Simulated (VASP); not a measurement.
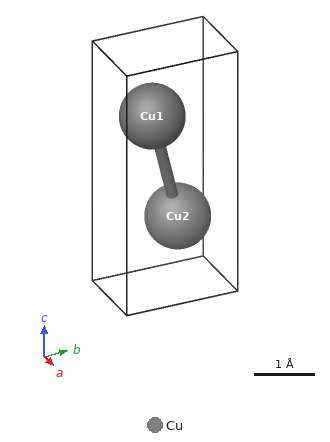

Figure 1. The structure as given in the input (ball-and-stick view of the cell of the calculation, seen slightly off an axis; atoms are numbered from 1 in the order of the input). Near neighbours in the crystal (not all of them lie inside the picture): Cu has 12 Cu at 2.55 to 2.56 Å.

## Single-point calculation at one volume of an equation of state of Cu

- system: Cu (P6₃/mmc, 2 atoms in the cell)
- method: Kohn-Sham DFT of a periodic cell, PBE, VASP PAW PBE potentials, recommended, no spin polarisation (VASP 6.6.1)

The structure derives from a Materials Project entry. Its volume is 1.03 times that of the source entry. It belongs to a series of runs on one base structure; here: grid = ENCUT=350 k=5x5x3 ISMEAR=-1 SIGMA=0.15 PREC=Accurate EDIFF=1e-06 LREAL=False ADDGRID=False LASPH=True; volume scaled by 1.03.

## INCAR
```
PREC = Accurate
ENCUT = 350
EDIFF = 1E-6
ISMEAR = -1
SIGMA = 0.15
LREAL = F
LASPH = T
NELM = 100
ALGO = Normal
ISIF = 2
LWAVE = F
LCHARG = F
GGA = PE
ADDGRID = F
```

## KPOINTS
```
Automatic mesh
0
Gamma
  5 5 3
```

## POSCAR
```
Cu
1.0
    2.5591883677      0.0000000000      0.0000000000
   -1.2795941838      2.2163221395      0.0000000000
    0.0000000000      0.0000000000      4.1532921730
Cu
2
Direct
    0.6666666667      0.3333333333      0.7500000000
    0.3333333333      0.6666666667      0.2500000000
```

Hardware: 1 thread of AMD EPYC (Zen 3), 192 GiB of memory available, shared host.

Run as:
```bash
cat potpaw_PBE.64/Cu/POTCAR > POTCAR
mpirun -np 1 vasp_std > vasp.out
```

## OSZICAR
```
N       E                     dE             d eps       ncg     rms          rms(c)
DAV:   1     0.108454173482E+03    0.10845E+03   -0.86239E+03   316   0.199E+03
DAV:   2    -0.542900138523E+01   -0.11388E+03   -0.10972E+03   300   0.295E+02
DAV:   3    -0.933073136749E+01   -0.39017E+01   -0.38538E+01   391   0.828E+01
DAV:   4    -0.935544306776E+01   -0.24712E-01   -0.24711E-01   372   0.661E+00
DAV:   5    -0.935571499839E+01   -0.27193E-03   -0.27193E-03   424   0.560E-01    0.107E+01
DAV:   6    -0.831453909688E+01    0.10412E+01   -0.14935E+01   314   0.110E+02    0.536E+00
DAV:   7    -0.762981756598E+01    0.68472E+00   -0.27317E+00   307   0.446E+01    0.731E-01
DAV:   8    -0.761183116309E+01    0.17986E-01   -0.20601E-02   379   0.226E+00    0.497E-01
DAV:   9    -0.760742868496E+01    0.44025E-02   -0.11413E-02   349   0.295E+00    0.310E-02
DAV:  10    -0.760745792001E+01   -0.29235E-04   -0.16762E-04   446   0.193E-01    0.565E-03
DAV:  11    -0.760745969675E+01   -0.17767E-05   -0.12354E-06   273   0.220E-02    0.158E-03
DAV:  12    -0.760745966927E+01    0.27489E-07   -0.36417E-07   199   0.132E-02
   1 F= -.76074597E+01 E0= -.75914170E+01  d E =-.320854E-01
```

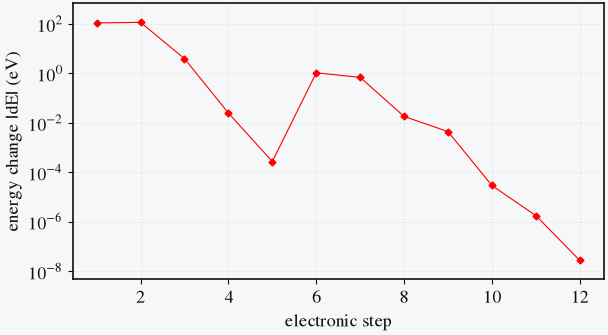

Figure 2. Convergence of the self-consistent field: energy change |dE| against the electronic step. It takes 12 electronic steps. The density is held fixed in the first few steps, and dE rises again when its update begins.

## Parts of OUTCAR
```
PREC = Accurate
   ENCUT = 350
   EDIFF = 1E-6
   ISMEAR = -1
   LREAL = F
   LASPH = T
   NELM = 100
   ISIF = 2
   GGA = PE

 Found     10 irreducible k-points:

 Following reciprocal coordinates:
            Coordinates               Weight
  0.000000  0.000000  0.000000      1.000000
  0.200000 -0.000000  0.000000      6.000000
  0.400000  0.000000  0.000000      6.000000
  0.200000  0.200000  0.000000      6.000000
  0.400000  0.200000  0.000000      6.000000
  0.000000  0.000000  0.333333      2.000000
   k-points           NKPTS =     10   k-points in BZ     NKDIM =     10   number of bands    NBANDS=     15
   number of dos      NEDOS =    301   number of ions     NIONS =      2
   total plane-waves  NPLWV =   7168
   dimension x,y,z NGX =    16 NGY =   16 NGZ =   28
   dimension x,y,z NGXF=    32 NGYF=   32 NGZF=   56
   ions per type =               2
   NGX,Y,Z   is equivalent  to a cutoff of  10.39, 10.39, 11.21 a.u.
   NGXF,Y,Z  is equivalent  to a cutoff of  20.79, 20.79, 22.42 a.u.
 SYSTEM =  unknown system
   PREC   = accura    normal or accurate (medium, high low for compatibility)
   ISTART =      0    job   : 0-new  1-cont  2-samecut
   ICHARG =      2    charge: 1-file 2-atom 10-const
   ISPIN  =      1    spin polarized calculation?
   LNONCOLLINEAR =      F non collinear calculations
   LSORBIT =      F    spin-orbit coupling
   LASPH  =      T    aspherical Exc in radial PAW
   ENCUT  =  350.0 eV  25.72 Ry    5.07 a.u.   3.90  3.90  6.34*2*pi/ulx,y,z
   NELM   =    100;   NELMIN=  2; NELMDL= -5     # of ELM steps
   EDIFF  = 0.1E-05   stopping-criterion for ELM
   LREAL  =      F    real-space projection
   EDIFFG = 0.1E-04   stopping-criterion for IOM
   NSW    =      0    number of steps for IOM
   IBRION =     -1    ionic relax: 0-MD 1-quasi-New 2-CG
   NFREE  =      0    steps in history (QN), initial steepest desc. (CG)
   ISIF   =      2    stress and relaxation
   ISYM   =      2    0-nonsym 1-usesym 2-fastsym
   POTIM  = 0.5000    time-step for ionic-motion
   TEBEG  =    0.0;   TEEND  =   0.0 temperature during run
   PSTRESS=    0.0 pullay stress
   NELECT =      22.0000    total number of electrons
   NUPDOWN=      -1.0000    fix difference up-down
   EMIN   =  10.00;   EMAX   =-10.00  energy-range for DOS
   EFERMI =   0.00;   METHOD = LEGACY
   ISMEAR =    -1;   SIGMA  =   0.15  broadening in eV -4-tet -1-fermi 0-gaus
   EFERMI_NEDOS =   21; number of points for ismear=-14 and -15
   IALGO  =     38    algorithm
   IMIX   =      4    mixing-type and parameters
     AMIX     =   0.40;   BMIX     =  1.00
     AMIX_MAG =   1.60;   BMIX_MAG =  1.00
  volume/ion in A,a.u.               =      11.78        79.49
  Fermi-wavevector in a.u.,A,eV,Ry     =   1.600196  3.023932 34.839449  2.560627
  Thomas-Fermi vector in A             =   2.697370
   LORBIT       =      0    0 simple, 1 ext, 2 COOP (PROOUT), +10 PAW based schemes
   GGA     = PE    functional components
   LHFCALC =     F    Hartree Fock is set to
   AEXX    =    0.0000 exact exchange contribution
   IVDW    =     0    specifies the selected vdW correction
   LEPSILON=     F    determine dielectric tensor
   LRPA    =     F    only Hartree local field effects (RPA)
 non-spin polarized calculation
  energy-cutoff  :      350.00
  volume of cell :       23.56
 maximum number of plane-waves:       356
 NGX is ok and might be reduce to    16
   NGX =  7   NGY =  7   NGZ = 13

 number of electron      21.9999993 magnetization

 Free energy of the ion-electron system (eV)
  ---------------------------------------------------
  ext. energy  EPLUGINS =         0.00000000
  ---------------------------------------------------
  free energy    TOTEN  =        -7.60745967 eV

  energy without entropy =       -7.57537426  energy(sigma->0) =       -7.59141696

 E-fermi :   8.1198     XC(G=0): -12.7393     alpha+bet :-13.4602

 val. band max:        6.7189671797   @ k =   0.2000  -0.0000   0.3333
 cond. band min:       8.3081146357   @ k =   0.2000   0.2000   0.3333
 fundamental gap:      1.5891474561
 Fermi energy:         8.1197798537

 k-point     1 :       0.0000    0.0000    0.0000
  band No.  band energies     occupation
      1      -1.7549      2.00000
      2       2.5543      2.00000
      3       4.6308      2.00000
      4       4.6700      2.00000
      5       4.6700      2.00000
      6       4.8839      2.00000
      7       4.8839      2.00000
      8       5.1477      2.00000
      9       5.1477      2.00000
     10       5.9128      2.00000
     11       5.9128      2.00000
     12       6.6664      1.99988
     13      11.4859      0.00000
     14      28.9080      0.00000
     15      29.2613      0.00000

 k-point     2 :       0.2000   -0.0000    0.0000
  band No.  band energies     occupation
      1      -0.5017      2.00000
      2       3.1436      2.00000
      3       4.2349      2.00000
      4       4.2542      2.00000
      5       4.6775      2.00000
      6       4.9199      2.00000
      7       5.0446      2.00000
      8       5.0941      2.00000
      9       5.1018      2.00000
     10       5.2615      2.00000
     11       5.9909      2.00000
     12       9.4621      0.00026
     13      11.8927      0.00000
     14      20.1397      0.00000
     15      24.4291      0.00000

 k-point     3 :       0.4000    0.0000    0.0000
  band No.  band energies     occupation
      1       2.2676      2.00000
      2       3.1968      2.00000
      3       3.4046      2.00000
      4       4.3491      2.00000
      5       4.6197      2.00000
      6       4.7505      2.00000
      7       4.8478      2.00000
      8       5.8665      2.00000
      9       5.9554      2.00000
     10       6.0528      2.00000
     11       6.3777      1.99998
     12      11.4060      0.00000
     13      13.7511      0.00000
     14      14.6416      0.00000
     15      20.4025      0.00000

 k-point     4 :       0.2000    0.2000    0.0000
  band No.  band energies     occupation
      1       1.6623      2.00000
      2       3.6267      2.00000
      3       3.6349      2.00000
      4       3.8036      2.00000
      5       4.5075      2.00000
      6       4.7468      2.00000
      7       4.9100      2.00000
      8       5.3222      2.00000
      9       5.8090      2.00000
     10       5.9759      2.00000
     11       6.2398      1.99999
     12      12.5827      0.00000
     13      13.1266      0.00000
     14      16.4939      0.00000
     15      16.6059      0.00000

 k-point     5 :       0.4000    0.2000    0.0000
  band No.  band energies     occupation
      1       3.2407      2.00000
      2       3.4087      2.00000
      3       3.4294      2.00000
      4       4.0687      2.00000
      5       4.4612      2.00000
      6       4.6051      2.00000
      7       5.0205      2.00000
      8       5.8329      2.00000
      9       5.9530      2.00000
     10       5.9676      2.00000
     11       8.8790      0.01260
     12       9.8413      0.00002
     13      14.9625      0.00000
     14      16.6197      0.00000
     15      16.7983      0.00000

 k-point     6 :       0.0000    0.0000    0.3333
  band No.  band energies     occupation
      1      -0.7552      2.00000
      2       1.6473      2.00000
      3       4.4634      2.00000
      4       4.5883      2.00000
      5       4.5883      2.00000
      6       4.6300      2.00000
      7       4.7235      2.00000
      8       4.7235      2.00000
      9       5.4789      2.00000
     10       5.4789      2.00000
     11       5.8338      2.00000
     12       5.8338      2.00000
     13      16.3840      0.00000
     14      24.4851      0.00000
     15      29.1503      0.00000

 [... further k-points ...]

------------------------ aborting loop because EDIFF is reached ----------------------------------------

  FORCE on cell =-STRESS in cart. coord.  units (eV):
  Direction    XX          YY          ZZ          XY          YZ          ZX
  --------------------------------------------------------------------------------------
  -------------------------------------------------------------------------------------
  Total        0.1290088      0.1290088      0.7694787      0.0000000      0.0000000      0.0000000
  in kB        8.7740964      8.7740964     52.3334727      0.0000000      0.0000000      0.0000000
  external PRESSURE =      23.2938885 kB  Pullay stress =       0.0000000 kB

 VOLUME and BASIS-vectors are now :
 -----------------------------------------------------------------------------
  energy-cutoff  :      350.00
  volume of cell :       23.56
      direct lattice vectors                 reciprocal lattice vectors
     2.559188368  0.000000000  0.000000000     0.390748885  0.225598974  0.000000000
    -1.279594184  2.216322139  0.000000000     0.000000000  0.451197947  0.000000000
     0.000000000  0.000000000  4.153292173     0.000000000  0.000000000  0.240772852

 POSITION                                       TOTAL-FORCE (eV/Angst)
 -----------------------------------------------------------------------------------
      1.27959      0.73877      3.11497         0.000000      0.000000      0.000000
     -0.00000      1.47755      1.03832        -0.000000     -0.000000      0.000000
 -----------------------------------------------------------------------------------
    total drift:                               -0.000000      0.000000     -0.000000

  FREE ENERGIE OF THE ION-ELECTRON SYSTEM (eV)
  ---------------------------------------------------
  free  energy   TOTEN  =        -7.6074596693 eV

  energy  without entropy=       -7.5753742571  energy(sigma->0) =       -7.59141696
```

## CONTCAR
```
Cu
   1.00000000000000
     2.5591883677000000    0.0000000000000000    0.0000000000000000
    -1.2795941838000000    2.2163221394999999    0.0000000000000000
     0.0000000000000000    0.0000000000000000    4.1532921729999996
  Cu
     2
Direct
     0.6666666667000030    0.3333333332999970    0.7500000000000000
     0.3333333332999970    0.6666666667000030    0.2500000000000000

  0.00000000E+00  0.00000000E+00  0.00000000E+00
  0.00000000E+00  0.00000000E+00  0.00000000E+00
```

## Results in brief

| quantity | value |
| --- | --- |
| outcome | converged |
| space group (tolerance 0.01 Å) | P6₃/mmc (194) |
| electrons treated | 22 |
| free energy | −7.6075 eV |
| Fermi energy | 8.120 eV |
| gap on the k-point mesh | none (metallic) |
| pressure | 2.33 GPa |
| largest force (length of the vector) | under 0.001 eV/Å |
| wall time | 7.5 s (CPU time 3.1 s; the host was busy) |
| peak memory | 0.08 GiB |

## Remarks

Settings chosen away from the usual ones: grid = ENCUT=350 k=5x5x3 ISMEAR=-1 SIGMA=0.15 PREC=Accurate EDIFF=1e-06 LREAL=False ADDGRID=False LASPH=True; volume scaled by 1.03. The settings depart from the standard set-up of this series, which can bear on the numbers.
